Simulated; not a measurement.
# Structure of MoPO₅

MoPO₅ (space group P4/n, No. 85), a = 6.179 Å and c = 4.028 Å. Cell and atoms were relaxed with LDA.

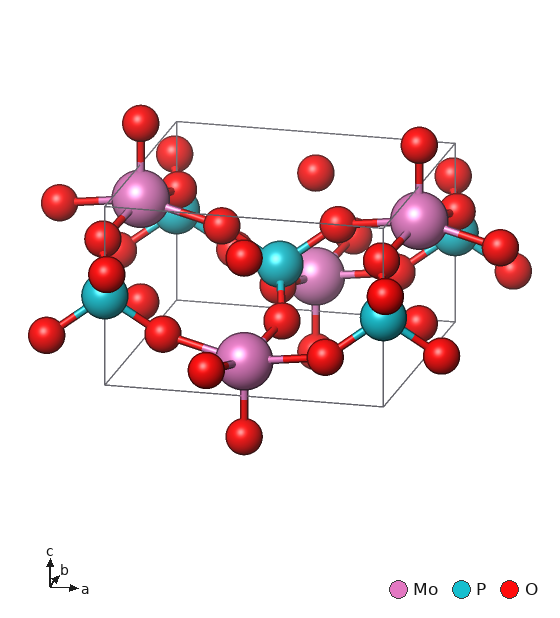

The frame is the conventional cell. Atoms beyond the cell are drawn where they complete the neighbours of those inside.

Each Mo has five O neighbours, one at 1.70 Å and four at 1.95 Å, at the corners of a distorted square pyramid. Each P has four O neighbours, 1.53 Å away, at the corners of a regular tetrahedron. No two MoO₅ square pyramids have an atom in common. No two PO₄ tetrahedra have an atom in common. The bonds drawn link the atoms into layers; none run from one layer to the next.

With 2 formula units in a cell of 153.8 Å³ the density is 4.47 g/cm³.

The run (cell relaxation, LDA, spin-polarised, MoPO5, 14 atoms, k-mesh 4×4×6, cutoff 420 eV) took 1.9 min on 8 threads of Arm Neoverse V2, shared host.
